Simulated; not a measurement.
Run report: BHSeF₂, single-point calculation

System: BHSeF₂.
Method: RKS SPW92 (LDA)/def2-TZVPP.

The geometry comes from this level: PBE0-D4/def2-TZVP.

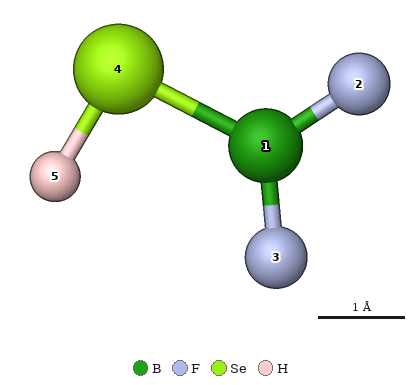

Figure 1. The structure as given in the input (ball-and-stick view, seen on its broad side; atoms are numbered from 1 in the order of the input). Bond lengths as drawn: B–F 1.32 Å, B–Se 1.94 Å and H–Se 1.47 Å.

Input file:
```yaml
crystal:
  periodic: [false, false, false]
  atoms:
    - {symbol: B, position_ang: [0.168758, -0.965724, 0.600791]}
    - {symbol: F, position_ang: [0.029771, -2.109406, -0.037312]}
    - {symbol: F, position_ang: [-0.494844, -0.790576, 1.724385]}
    - {symbol: Se, position_ang: [1.337611, 0.392424, -0.144989]}
    - {symbol: H, position_ang: [1.074014, 1.335470, 0.947570]}
basis:
  gaussian: {orbitals: def2-TZVPP}
hamiltonian: {xc: lda}
```

Hardware: 4 threads of Arm Neoverse V1, 23 GiB of memory available, shared host.

Run as:
```bash
dft run in.yaml --threads 4 --pin off --events-out ev --progress --plain --max-ram 9574MiB
```

The program's output:
```
Functional definition: SPW92
  name "SPW92"
  cite "Dirac, Proc. Camb. Phil. Soc. 26, 376 (1930) doi:10.1017/S0305004100016108"
  cite "Slater, Phys. Rev. 81, 385 (1951) doi:10.1103/PhysRev.81.385"
  cite "Perdew & Wang, Phys. Rev. B 45, 13244 (1992) doi:10.1103/PhysRevB.45.13244"
  exchange = slater_x
  correlation = pw_c
927 factors; their error is unknown
mean field evaluation 1: about -71345.0762 eV, gradient 4.1e1 eV
mean field evaluation 2: about -71339.8871 eV, gradient 7.4e1 eV
mean field evaluation 4: about -71347.4935 eV, gradient 2.1e0 eV
mean field evaluation 8: about -71347.4703 eV, gradient 1.5e-1 eV
mean field evaluation 16: about -71347.4703 eV, gradient 3.5e-5 eV
mean field -71347.47034835 eV, -2621.9711742496 hartree, gradient 3.5e-5 eV, S^2 0.000000; 0 other end points of the search recorded, 0 dependent functions left out
reference -71347.47038119 eV, -2621.9711754563 hartree; 29, 29 occupied and 126, 126 virtual orbitals, 927 factors
Total energy: -71347.47038119 eV, -2621.9711754563 hartree
```

Results in brief:

```csv
quantity,value
outcome,converged
total energy,−71347.4704 eV
SCF solution under orbital rotations,stable
wall time,0.8 s (CPU time 2.1 s)
peak memory,0.43 GiB
```
